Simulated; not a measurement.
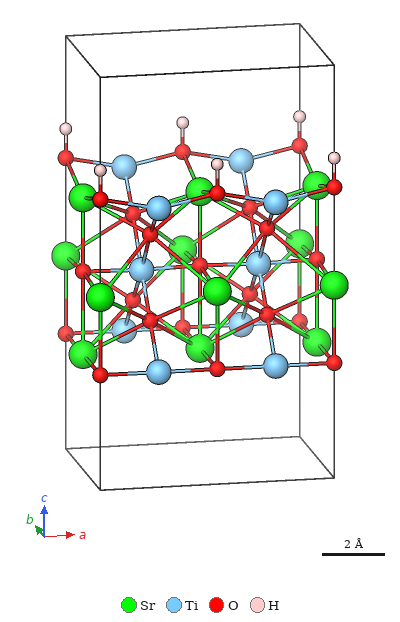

*The starting structure (ball-and-stick view of the 2 × 1 repeat of the cell, with the vacuum cut short, seen slightly off an axis). An atom can appear more than once, as a periodic image.*

# Geometry relaxation, with input and output: Sr₃Ti₃HO₇ (part 1 of 5)

Sr₃Ti₃HO₇ (slab, 14 atoms in the cell), computed with DFT PBEsol, scalar-relativistic, plane waves, PAW, spin-polarised.

The structure derives from an entry of the Crystallography Open Database. The input holds or restrains some coordinates. Forces given for the steps count only the free coordinates. It belongs to a series of runs on one base structure; here: H put at a top O site.

Output
```
Engine: dft, x86_64-unknown-linux-gnu
Pseudopotentials: kind: paw
Pseudopotential: Sr, paw, valence charge 10, recommended cutoff 420 eV (normal), Sr.paw
Pseudopotential: Ti, paw, valence charge 12, recommended cutoff 420 eV (normal), Ti.paw
Pseudopotential: O, paw, valence charge 6, recommended cutoff 420 eV (normal), O.paw
Pseudopotential: H, paw, valence charge 1, recommended cutoff 420 eV (normal), H.paw
Functional definition: PBEsol
  exchange = pbesol_x
  correlation = pbesol_c
Crystal: 14 atoms, lattice volume = 524.664 Å³
Basis set: ecut = 420 eV, 10299 PW (Γ), exchange–correlation on 54×80×360 points (8 copies of the dense FFT grid, shifted against one another)
Bands: 69, of which v1, the nominal top of the filled ones, is band 55 counted from 1 (54 counted from 0)
Symmetry: 4 space group operations
k-points: 12 of 35
Non-local potential: Sr, projectors of the file, l = 0: 3, l = 1: 2, l = 2: 2
Non-local potential: Ti, projectors of the file, l = 0: 3, l = 1: 2, l = 2: 3, l = 3: 1
Non-local potential: O, projectors of the file, l = 0: 2, l = 1: 2, l = 2: 1
Non-local potential: H, projectors of the file, l = 0: 2, l = 1: 1
PAW form: soft (Blöchl's): semilocal exchange-correlation on the pseudo side does not see the compensation charge
PAW frozen core: Sr, regenerated for the run's functional, and the local potential with it (the file was generated under x = pbe(κ = 0.804, μ = 0.2195149727645171), c = pbe(β = 0.06672455060314922))
PAW frozen core: Ti, regenerated for the run's functional, and the local potential with it (the file was generated under x = pbe(κ = 0.804, μ = 0.2195149727645171), c = pbe(β = 0.06672455060314922))
PAW frozen core: O, regenerated for the run's functional, and the local potential with it (the file was generated under x = pbe(κ = 0.804, μ = 0.2195149727645171), c = pbe(β = 0.06672455060314922))
PAW one-centre angular grid: Sr, 110 points (default); XC on 64 Gauss nodes
PAW one-centre angular grid: Ti, 590 points (default); XC on 64 Gauss nodes
PAW one-centre angular grid: O, 110 points (default); XC on 64 Gauss nodes
PAW one-centre angular grid: H, 110 points (default); XC on 64 Gauss nodes
Initial density: superposition of atomic densities (neutral atoms: chi_scale 0, normalization atom)
Starting moments: Σ|m| = 1 μB on 1 of 14 sites
Initial wavefunctions: pseudopotential atomic-orbital guess
Functional: x = pbesol(κ = 0.804, μ = 0.12345679012345678), c = pbesol(β = 0.046)
```

Time and hardware: the PBEsol relaxation behind this (14 atoms in its input) took 7.3 min of wall time on 2 threads of Intel Xeon Platinum 8488C (Sapphire Rapids), with a peak memory of 2 GiB. The command was `dft run input.yaml --threads 2 --pin off --max-ram 5120MiB --backend cpu --events-out ev --progress --plain --runs-dir out`. The host was shared, and the program was a development build.
